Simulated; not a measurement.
# NbIr: biaxial against axial strain, part 2 of 2

This session takes NbIr and sets out to strain the cell in the xy plane and along z independently.

DFT PBE, scalar-relativistic, plane waves, PAW. The steps go on from the part before.

## (17) Point p = -0.040, q = 0.080

input.yaml reads:

```yaml
crystal:
  lattice:
    - [2.73408, 0.0, 0.0]
    - [0.0, 2.73408, 0.0]
    - [0.0, 0.0, 4.17204]
  atoms:
    - { symbol: Nb, position: [0.5, 0.5, 0.5] }
    - { symbol: Ir, position: [0.0, 0.0, 0.0] }
basis:
  ecutwfc: 420
kpoints:
  mp_grid: { grid: [16, 16, 12] }
hamiltonian:
  xc: pbe
scf:
  occupations: { method: gaussian, width: 0.15 }
output:
  forces: true
  stress: true
  eigenvalues: true
```

Output, cut to the lines that bear on the results:

```text
[...]
SCF converged after 6 iterations
Free energy (F): -16488.467203 eV
[...]
E sigma→0 (E₀):  -16488.455214 eV
Entropy (-TS):   -0.023978 eV (-11.989 meV/atom)
Fermi energy:    21.843094 eV
[...]
--- Forces (eV/Å), atoms counted from 1 ---
  atom   1  Nb     0.00000000    -0.00000000    -0.00000000
  atom   2  Ir    -0.00000000     0.00000000     0.00000000
[...]
--- Stress (GPa, compression-positive) ---
       15.543069      -0.000000       0.000000
       -0.000000      15.543069      -0.000000
        0.000000      -0.000000      -8.272050
  P = ⅓ Tr σ = 7.6047 GPa (76.047 kbar)
--- Band table (eV; the first three rows and the last of 315) ---
  k-point 0: bands = ["-70.0546", "-32.8918", "-26.9577", "-26.7430", "-26.7430", "-8.9990", "-8.2426", "-8.2426", "13.3848", "16.1128", "16.4747", "20.0999", "20.1752", "20.1752", "22.3837", "22.4280", "24.3290", "26.4888", "26.4888"]
[...]
```

It took 2.4 s on 1 thread of an x86-64 CPU, shared host; peak memory 0.5 GiB.

## (18) Point p = 0.000, q = -0.040

input.yaml, as its differences from that of step 17:

```diff
@@ -2,5 +2,5 @@
   lattice:
-    - [2.73408, 0.0, 0.0]
-    - [0.0, 2.73408, 0.0]
-    - [0.0, 0.0, 4.17204]
+    - [2.848, 0.0, 0.0]
+    - [0.0, 2.848, 0.0]
+    - [0.0, 0.0, 3.70848]
   atoms:
```

Output, cut to the lines that bear on the results:

```text
[...]
SCF converged after 6 iterations
Free energy (F): -16488.525792 eV
[...]
E sigma→0 (E₀):  -16488.517417 eV
Entropy (-TS):   -0.016750 eV (-8.375 meV/atom)
Fermi energy:    23.052259 eV
[...]
--- Forces (eV/Å), atoms counted from 1 ---
  atom   1  Nb     0.00000000     0.00000000     0.00000000
  atom   2  Ir    -0.00000000    -0.00000000     0.00000000
[...]
--- Stress (GPa, compression-positive) ---
       16.649699       0.000000       0.000000
        0.000000      16.649699       0.000000
        0.000000       0.000000      28.075667
  P = ⅓ Tr σ = 20.4584 GPa (204.584 kbar)
--- Band table (eV; the first three rows and the last of 315) ---
  k-point 0: bands = ["-69.1240", "-31.8111", "-26.0461", "-25.9111", "-25.9111", "-7.9310", "-7.3904", "-7.3904", "14.2283", "16.6860", "17.0563", "20.4250", "20.4250", "22.2436", "22.3616", "24.8012", "27.5327", "27.5609", "27.6814"]
[...]
```

It took 2.3 s on 1 thread of an x86-64 CPU, shared host; peak memory 0.47 GiB.

## (19) p = 0.000, q = 0.040

input.yaml, as its differences from that of step 18:

```diff
@@ -4,3 +4,3 @@
     - [0.0, 2.848, 0.0]
-    - [0.0, 0.0, 3.70848]
+    - [0.0, 0.0, 4.01752]
   atoms:
```

Output, cut to the lines that bear on the results:

```text
[...]
SCF converged after 6 iterations
Free energy (F): -16488.644364 eV
[...]
E sigma→0 (E₀):  -16488.633479 eV
Entropy (-TS):   -0.021769 eV (-10.884 meV/atom)
Fermi energy:    20.777347 eV
[...]
--- Forces (eV/Å), atoms counted from 1 ---
  atom   1  Nb     0.00000000    -0.00000000     0.00000000
  atom   2  Ir    -0.00000000     0.00000000     0.00000000
[...]
--- Stress (GPa, compression-positive) ---
       -1.221331       0.000000       0.000000
        0.000000      -1.221331       0.000000
        0.000000       0.000000      -9.585481
  P = ⅓ Tr σ = -4.0094 GPa (-40.094 kbar)
--- Band table (eV; the first three rows and the last of 315) ---
  k-point 0: bands = ["-71.0677", "-34.0734", "-27.9755", "-27.8029", "-27.8029", "-10.1609", "-9.6187", "-9.6187", "12.5863", "15.2550", "15.6913", "18.8489", "18.8489", "19.6568", "20.8222", "21.9883", "23.9956", "25.1115", "25.1115"]
[...]
```

Run time: 2.4 s. Hardware: 1 thread of an x86-64 CPU, shared host; peak memory 0.5 GiB.

## (20) p = 0.040, q = -0.080

input.yaml, as its differences from that of step 19:

```diff
@@ -2,5 +2,5 @@
   lattice:
-    - [2.848, 0.0, 0.0]
-    - [0.0, 2.848, 0.0]
-    - [0.0, 0.0, 4.01752]
+    - [2.96192, 0.0, 0.0]
+    - [0.0, 2.96192, 0.0]
+    - [0.0, 0.0, 3.55396]
   atoms:
```

Output, cut to the lines that bear on the results:

```text
[...]
SCF converged after 6 iterations
Free energy (F): -16488.429802 eV
[...]
E sigma→0 (E₀):  -16488.420573 eV
Entropy (-TS):   -0.018458 eV (-9.229 meV/atom)
Fermi energy:    22.374316 eV
[...]
--- Forces (eV/Å), atoms counted from 1 ---
  atom   1  Nb     0.00000000     0.00000000     0.00000000
  atom   2  Ir     0.00000000     0.00000000     0.00000000
[...]
--- Stress (GPa, compression-positive) ---
        2.662994       0.000000       0.000000
        0.000000       2.662994       0.000000
        0.000000       0.000000      28.331137
  P = ⅓ Tr σ = 11.2190 GPa (112.190 kbar)
--- Band table (eV; the first three rows and the last of 315) ---
  k-point 0: bands = ["-70.0333", "-32.7723", "-26.8826", "-26.8812", "-26.8812", "-8.8625", "-8.4827", "-8.4827", "13.5095", "16.0396", "16.2857", "19.4695", "19.4695", "20.8448", "22.0254", "24.0519", "26.2741", "26.4629", "26.4629"]
[...]
```

Run time: 2.3 s. Hardware: 1 thread of an x86-64 CPU, shared host; peak memory 0.5 GiB.

## (21) Point p = 0.040, q = 0.000

input.yaml, as its differences from that of step 20:

```diff
@@ -4,3 +4,3 @@
     - [0.0, 2.96192, 0.0]
-    - [0.0, 0.0, 3.55396]
+    - [0.0, 0.0, 3.863]
   atoms:
```

Output, cut to the lines that bear on the results:

```text
Warning: RAYON_NUM_THREADS=1 ignored (pool sized by the plan → 1); use --threads N
[...]
[... 4 set-up lines as earlier in the session ...]
[...]
Crystal: 2 atoms, lattice volume = 33.890 Å³
Basis set: ecut = 420 eV, 633 PW (Γ), exchange–correlation on 40×40×54 points (8 copies of the dense FFT grid, shifted against one another)
Bands: 19, of which v1, the nominal top of the filled ones, is band 15 counted from 1 (14 counted from 0)
[... 2 set-up lines as earlier in the session ...]
k-points: 315 of 3072
[...]
SCF iter   1: F=—  HF=-16488.588362 eV  |F-HF|=—  |Δ(HF+E_count)|=         —  Δρ=4.79e-3  dr2=7.80e-3  ethr=1.77e-3  ⟨swp⟩=4.2  Hψ=23436  notcnv=0
[...]
SCF iter   6: F=-16488.589291 eV  HF=-16488.589291 eV  |F-HF|=1.60e-9  |Δ(HF+E_count)|=   1.79e-8  Δρ=2.65e-6  dr2=3.14e-9  ethr=2.27e-10  ⟨swp⟩=2.6  Hψ=20678  notcnv=0
[...]
SCF converged after 6 iterations
Free energy (F): -16488.589291 eV
[...]
E sigma→0 (E₀):  -16488.579912 eV
Entropy (-TS):   -0.018758 eV (-9.379 meV/atom)
Fermi energy:    20.004614 eV
[...]
--- Forces (eV/Å), atoms counted from 1 ---
  atom   1  Nb     0.00000000    -0.00000000    -0.00000000
  atom   2  Ir     0.00000000     0.00000000     0.00000000
[...]
--- Stress (GPa, compression-positive) ---
      -13.931582      -0.000000       0.000000
       -0.000000     -13.931582      -0.000000
        0.000000      -0.000000      -7.551692
  P = ⅓ Tr σ = -11.8050 GPa (-118.050 kbar)
--- Band table (eV; the first three rows and the last of 315) ---
  k-point 0: bands = ["-71.9859", "-35.0771", "-28.8457", "-28.7739", "-28.7739", "-11.1484", "-10.7492", "-10.7492", "11.8727", "14.5744", "14.9364", "17.7699", "17.7699", "19.3443", "19.3794", "21.4718", "23.8272", "23.8979", "23.9143"]
[...]
```

It took 2.5 s on 1 thread of an x86-64 CPU, shared host; peak memory 0.51 GiB.

## (22) Point p = 0.040, q = 0.080

input.yaml, as its differences from that of step 21:

```diff
@@ -4,3 +4,3 @@
     - [0.0, 2.96192, 0.0]
-    - [0.0, 0.0, 3.863]
+    - [0.0, 0.0, 4.17204]
   atoms:
```

Output, cut to the lines that bear on the results:

```text
Warning: RAYON_NUM_THREADS=1 ignored (pool sized by the plan → 1); use --threads N
[...]
[... 4 set-up lines as earlier in the session ...]
[...]
Crystal: 2 atoms, lattice volume = 36.601 Å³
Basis set: ecut = 420 eV, 681 PW (Γ), exchange–correlation on 40×40×60 points (8 copies of the dense FFT grid, shifted against one another)
Bands: 19, of which v1, the nominal top of the filled ones, is band 15 counted from 1 (14 counted from 0)
[... 1 set-up line as earlier in the session ...]
Space group: P4/mmm (ITA 123), of the structure as read, at distance tolerance 3.3e-5 Å
k-points: 315 of 3072
[...]
SCF iter   1: F=—  HF=-16488.248229 eV  |F-HF|=—  |Δ(HF+E_count)|=         —  Δρ=5.77e-3  dr2=1.42e-2  ethr=1.77e-3  ⟨swp⟩=4.2  Hψ=23425  notcnv=0
[...]
SCF converged after 6 iterations
Free energy (F): -16488.247708 eV
[...]
E sigma→0 (E₀):  -16488.235745 eV
Entropy (-TS):   -0.023927 eV (-11.964 meV/atom)
Fermi energy:    18.046480 eV
[...]
--- Forces (eV/Å), atoms counted from 1 ---
  atom   1  Nb     0.00000000    -0.00000000     0.00000000
  atom   2  Ir    -0.00000000    -0.00000000     0.00000000
[...]
--- Stress (GPa, compression-positive) ---
      -22.631235       0.000000       0.000000
        0.000000     -22.631235       0.000000
        0.000000       0.000000     -30.638882
  P = ⅓ Tr σ = -25.3005 GPa (-253.005 kbar)
--- Band table (eV; the first three rows and the last of 315) ---
  k-point 0: bands = ["-73.6534", "-37.0483", "-30.5183", "-30.4018", "-30.4018", "-13.0964", "-12.6927", "-12.6927", "10.5104", "13.2970", "13.7331", "16.3926", "16.3926", "17.1117", "18.0291", "19.0618", "20.8619", "21.7015", "21.7015"]
[...]
```

Wall time 3.4 s (1 thread of an x86-64 CPU, shared host); peak memory 0.53 GiB.

## (23) Point p = 0.080, q = -0.040

input.yaml, as its differences from that of step 22:

```diff
@@ -2,5 +2,5 @@
   lattice:
-    - [2.96192, 0.0, 0.0]
-    - [0.0, 2.96192, 0.0]
-    - [0.0, 0.0, 4.17204]
+    - [3.07584, 0.0, 0.0]
+    - [0.0, 3.07584, 0.0]
+    - [0.0, 0.0, 3.70848]
   atoms:
```

Output, cut to the lines that bear on the results:

```text
[...]
SCF converged after 6 iterations
Free energy (F): -16488.339671 eV
[...]
E sigma→0 (E₀):  -16488.328880 eV
Entropy (-TS):   -0.021581 eV (-10.790 meV/atom)
Fermi energy:    19.430342 eV
[...]
--- Forces (eV/Å), atoms counted from 1 ---
  atom   1  Nb     0.00000000    -0.00000000    -0.00000000
  atom   2  Ir    -0.00000000     0.00000000     0.00000000
[...]
--- Stress (GPa, compression-positive) ---
      -22.683262      -0.000000       0.000000
       -0.000000     -22.683262      -0.000000
        0.000000      -0.000000      -4.755867
  P = ⅓ Tr σ = -16.7075 GPa (-167.075 kbar)
--- Band table (eV; the first three rows and the last of 315) ---
  k-point 0: bands = ["-72.7692", "-35.9340", "-29.6055", "-29.6055", "-29.5695", "-11.9846", "-11.6910", "-11.6910", "11.2589", "14.0384", "14.2654", "16.9363", "16.9363", "18.0991", "19.1248", "20.8324", "22.7381", "22.8695", "22.8695"]
[...]
```

It took 2.6 s on 1 thread of an x86-64 CPU, shared host; peak memory 0.51 GiB.

## (24) At p = 0.080, q = 0.040

input.yaml, as its differences from that of step 23:

```diff
@@ -4,3 +4,3 @@
     - [0.0, 3.07584, 0.0]
-    - [0.0, 0.0, 3.70848]
+    - [0.0, 0.0, 4.01752]
   atoms:
```

Output, cut to the lines that bear on the results:

```text
Warning: RAYON_NUM_THREADS=1 ignored (pool sized by the plan → 1); use --threads N
[...]
[... 4 set-up lines as earlier in the session ...]
[...]
Crystal: 2 atoms, lattice volume = 38.009 Å³
Basis set: ecut = 420 eV, 757 PW (Γ), exchange–correlation on 48×48×54 points (8 copies of the dense FFT grid, shifted against one another)
Bands: 19, of which v1, the nominal top of the filled ones, is band 15 counted from 1 (14 counted from 0)
[... 2 set-up lines as earlier in the session ...]
k-points: 315 of 3072
[...]
SCF iter   1: F=—  HF=-16488.033711 eV  |F-HF|=—  |Δ(HF+E_count)|=         —  Δρ=5.02e-3  dr2=1.55e-2  ethr=1.77e-3  ⟨swp⟩=4.2  Hψ=23334  notcnv=0
[...]
SCF iter   6: F=-16488.033785 eV  HF=-16488.033785 eV  |F-HF|=5.20e-10  |Δ(HF+E_count)|=   5.88e-9  Δρ=2.98e-6  dr2=2.76e-9  ethr=1.89e-10  ⟨swp⟩=2.4  Hψ=19315  notcnv=0
[...]
SCF converged after 6 iterations
Free energy (F): -16488.033785 eV
[...]
E sigma→0 (E₀):  -16488.022628 eV
Entropy (-TS):   -0.022315 eV (-11.158 meV/atom)
Fermi energy:    17.378404 eV
[...]
--- Forces (eV/Å), atoms counted from 1 ---
  atom   1  Nb     0.00000000    -0.00000000    -0.00000000
  atom   2  Ir     0.00000000     0.00000000     0.00000000
[...]
--- Stress (GPa, compression-positive) ---
      -30.427779      -0.000000       0.000000
       -0.000000     -30.427779       0.000000
        0.000000      -0.000000     -27.177761
  P = ⅓ Tr σ = -29.3444 GPa (-293.444 kbar)
--- Band table (eV; the first three rows and the last of 315) ---
  k-point 0: bands = ["-74.4474", "-37.9409", "-31.2704", "-31.2377", "-31.2377", "-13.9734", "-13.6688", "-13.6688", "9.9009", "12.7347", "13.0730", "15.4609", "15.4609", "16.8052", "16.8189", "18.5949", "20.6273", "20.6700", "20.6700"]
[...]
```

Wall time 2.8 s (1 thread of an x86-64 CPU, shared host); peak memory 0.53 GiB.

## (25) p = -0.040, q = -0.040

input.yaml, as its differences from that of step 24:

```diff
@@ -2,5 +2,5 @@
   lattice:
-    - [3.07584, 0.0, 0.0]
-    - [0.0, 3.07584, 0.0]
-    - [0.0, 0.0, 4.01752]
+    - [2.73408, 0.0, 0.0]
+    - [0.0, 2.73408, 0.0]
+    - [0.0, 0.0, 3.70848]
   atoms:
```

Output, cut to the lines that bear on the results:

```text
Warning: RAYON_NUM_THREADS=1 ignored (pool sized by the plan → 1); use --threads N
[...]
[... 4 set-up lines as earlier in the session ...]
[...]
Crystal: 2 atoms, lattice volume = 27.722 Å³
Basis set: ecut = 420 eV, 545 PW (Γ), exchange–correlation on 40×40×50 points (8 copies of the dense FFT grid, shifted against one another)
Bands: 19, of which v1, the nominal top of the filled ones, is band 15 counted from 1 (14 counted from 0)
[... 1 set-up line as earlier in the session ...]
Space group: P4/mmm (ITA 123), of the structure as read, at distance tolerance 3.0e-5 Å
k-points: 315 of 3072
[...]
SCF iter   1: F=—  HF=-16488.043634 eV  |F-HF|=—  |Δ(HF+E_count)|=         —  Δρ=6.37e-3  dr2=1.56e-2  ethr=1.77e-3  ⟨swp⟩=4.3  Hψ=23907  notcnv=0
[...]
SCF iter   6: F=-16488.042711 eV  HF=-16488.042711 eV  |F-HF|=7.46e-10  |Δ(HF+E_count)|=   8.96e-9  Δρ=4.52e-6  dr2=1.98e-9  ethr=3.33e-10  ⟨swp⟩=4.5  Hψ=19940  notcnv=0
[...]
SCF converged after 6 iterations
Free energy (F): -16488.042711 eV
[...]
E sigma→0 (E₀):  -16488.034577 eV
Entropy (-TS):   -0.016269 eV (-8.134 meV/atom)
Fermi energy:    25.205923 eV
[...]
--- Forces (eV/Å), atoms counted from 1 ---
  atom   1  Nb     0.00000000    -0.00000000    -0.00000000
  atom   2  Ir    -0.00000000     0.00000000     0.00000000
[...]
--- Stress (GPa, compression-positive) ---
       51.544504      -0.000000       0.000000
       -0.000000      51.544504      -0.000000
        0.000000      -0.000000      54.850641
  P = ⅓ Tr σ = 52.6465 GPa (526.465 kbar)
--- Band table (eV; the first three rows and the last of 315) ---
  k-point 0: bands = ["-66.9532", "-29.4560", "-23.9652", "-23.6946", "-23.6946", "-5.6061", "-4.8605", "-4.8605", "16.0134", "18.3064", "18.6889", "22.5396", "22.5396", "24.0024", "24.9558", "26.9833", "29.7533", "30.4047", "30.5184"]
[...]
```

Run time: 2.2 s. Hardware: 1 thread of an x86-64 CPU, shared host; peak memory 0.49 GiB.

## (26) p = -0.040, q = 0.040

input.yaml, as its differences from that of step 25:

```diff
@@ -4,3 +4,3 @@
     - [0.0, 2.73408, 0.0]
-    - [0.0, 0.0, 3.70848]
+    - [0.0, 0.0, 4.01752]
   atoms:
```

Output, cut to the lines that bear on the results:

```text
[...]
SCF converged after 6 iterations
Free energy (F): -16488.470795 eV
[...]
E sigma→0 (E₀):  -16488.459617 eV
Entropy (-TS):   -0.022357 eV (-11.178 meV/atom)
Fermi energy:    22.856164 eV
[...]
--- Forces (eV/Å), atoms counted from 1 ---
  atom   1  Nb     0.00000000    -0.00000000     0.00000000
  atom   2  Ir     0.00000000     0.00000000     0.00000000
[...]
--- Stress (GPa, compression-positive) ---
       24.944730       0.000000       0.000000
        0.000000      24.944730       0.000000
        0.000000       0.000000       8.054815
  P = ⅓ Tr σ = 19.3148 GPa (193.148 kbar)
--- Band table (eV; the first three rows and the last of 315) ---
  k-point 0: bands = ["-69.0950", "-31.8297", "-26.0349", "-25.7942", "-25.7942", "-7.9526", "-7.1959", "-7.1959", "14.1846", "16.8024", "17.1852", "20.8945", "20.8945", "21.2830", "23.2131", "23.8501", "25.9551", "27.7363", "27.7363"]
[...]
```

It took 2.4 s on 1 thread of an x86-64 CPU, shared host; peak memory 0.5 GiB.

## (27) Point p = 0.040, q = -0.040

input.yaml, as its differences from that of step 26:

```diff
@@ -2,5 +2,5 @@
   lattice:
-    - [2.73408, 0.0, 0.0]
-    - [0.0, 2.73408, 0.0]
-    - [0.0, 0.0, 4.01752]
+    - [2.96192, 0.0, 0.0]
+    - [0.0, 2.96192, 0.0]
+    - [0.0, 0.0, 3.70848]
   atoms:
```

Output, cut to the lines that bear on the results:

```text
[...]
SCF converged after 6 iterations
Free energy (F): -16488.585164 eV
[...]
E sigma→0 (E₀):  -16488.575714 eV
Entropy (-TS):   -0.018902 eV (-9.451 meV/atom)
Fermi energy:    21.143980 eV
[...]
--- Forces (eV/Å), atoms counted from 1 ---
  atom   1  Nb     0.00000000    -0.00000000    -0.00000000
  atom   2  Ir    -0.00000000     0.00000000     0.00000000
[...]
--- Stress (GPa, compression-positive) ---
       -7.067420      -0.000000       0.000000
       -0.000000      -7.067420      -0.000000
        0.000000      -0.000000       8.977217
  P = ⅓ Tr σ = -1.7192 GPa (-17.192 kbar)
--- Band table (eV; the first three rows and the last of 315) ---
  k-point 0: bands = ["-71.0514", "-33.9675", "-27.9039", "-27.8681", "-27.8681", "-10.0530", "-9.6560", "-9.6560", "12.6507", "15.2807", "15.5886", "18.5713", "18.5713", "20.0925", "20.6240", "22.7496", "24.9939", "25.1435", "25.1435"]
[...]
```

Wall time 2.4 s (1 thread of an x86-64 CPU, shared host); peak memory 0.5 GiB.

## (28) p = 0.040, q = 0.040

input.yaml, as its differences from that of step 27:

```diff
@@ -4,3 +4,3 @@
     - [0.0, 2.96192, 0.0]
-    - [0.0, 0.0, 3.70848]
+    - [0.0, 0.0, 4.01752]
   atoms:
```

Output, cut to the lines that bear on the results:

```text
[...]
SCF converged after 6 iterations
Free energy (F): -16488.467140 eV
[...]
E sigma→0 (E₀):  -16488.456541 eV
Entropy (-TS):   -0.021199 eV (-10.599 meV/atom)
Fermi energy:    18.971221 eV
[...]
--- Forces (eV/Å), atoms counted from 1 ---
  atom   1  Nb     0.00000000     0.00000000     0.00000000
  atom   2  Ir    -0.00000000    -0.00000000     0.00000000
[...]
--- Stress (GPa, compression-positive) ---
      -18.883137       0.000000       0.000000
        0.000000     -18.883137       0.000000
        0.000000       0.000000     -20.710618
  P = ⅓ Tr σ = -19.4923 GPa (-194.923 kbar)
--- Band table (eV; the first three rows and the last of 315) ---
  k-point 0: bands = ["-72.8437", "-36.1050", "-29.7114", "-29.6079", "-29.6079", "-12.1618", "-11.7630", "-11.7630", "11.1632", "13.9160", "14.3228", "17.0506", "17.0506", "18.1765", "18.6994", "20.2381", "22.3014", "22.7645", "22.7681"]
[...]
```

It took 2.5 s on 1 thread of an x86-64 CPU, shared host; peak memory 0.51 GiB.

## (29) Results of the scan

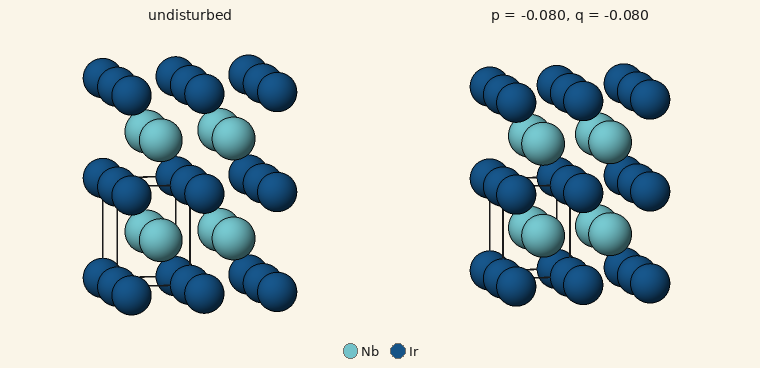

The undisturbed cell and the costliest point of the scan, at one scale, with neighbouring cells.

Energy above the undisturbed cell in meV/atom; points alike by symmetry are filled in, and a dash was not computed:

```csv
p \ q,-0.080,-0.040,0.000,0.040,0.080
-0.080,1213.0,834.9,578.2,423.5,349.6
-0.040,565.5,308.1,159.6,94.1,95.9
0.000,226.4,66.6,0.0,7.3,70.3
0.040,114.6,36.9,34.8,95.9,205.6
0.080,169.5,159.6,210.7,312.6,455.3
```

Pressure in GPa:

| p \ q | -0.080 | -0.040 | 0.000 | 0.040 | 0.080 |
| --- | --- | --- | --- | --- | --- |
| -0.080 | 129.3 | 98.7 | 73.9 | 54.0 | 37.9 |
| -0.040 | 75.7 | 52.6 | 34.2 | 19.3 | 7.6 |
| 0.000 | 37.8 | 20.5 | 6.7 | -4.0 | -12.4 |
| 0.040 | 11.2 | -1.7 | -11.8 | -19.5 | -25.3 |
| 0.080 | -7.2 | -16.7 | -23.9 | -29.3 | -33.2 |

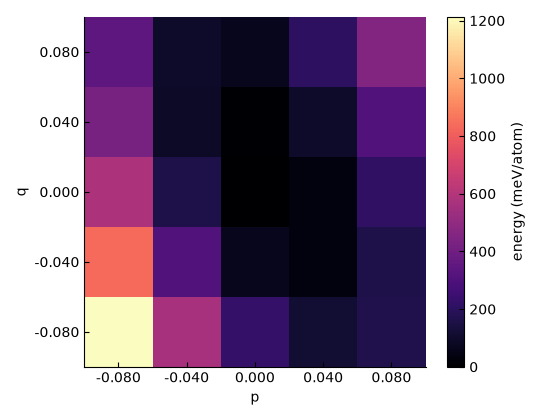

The energy map; blank cells were not computed.

## (30) Summary of results

The summary covers parts 1 to 2.

```
                         quantity                                         value
                    highest point  1213.0 meV/atom at (p, q) = (-0.080, -0.080)
lowest point away from the origin                7.3 meV/atom at (0.000, 0.040)
```

In words: The undisturbed cell is the lowest computed point. At |p| = |q| = 0.080, points where p and q have the same sign cost 834.2 meV/atom on average, those of opposite sign 259.5: stretching in the plane is cheaper with a contraction along z. Spin-orbit coupling is left out for Ir.
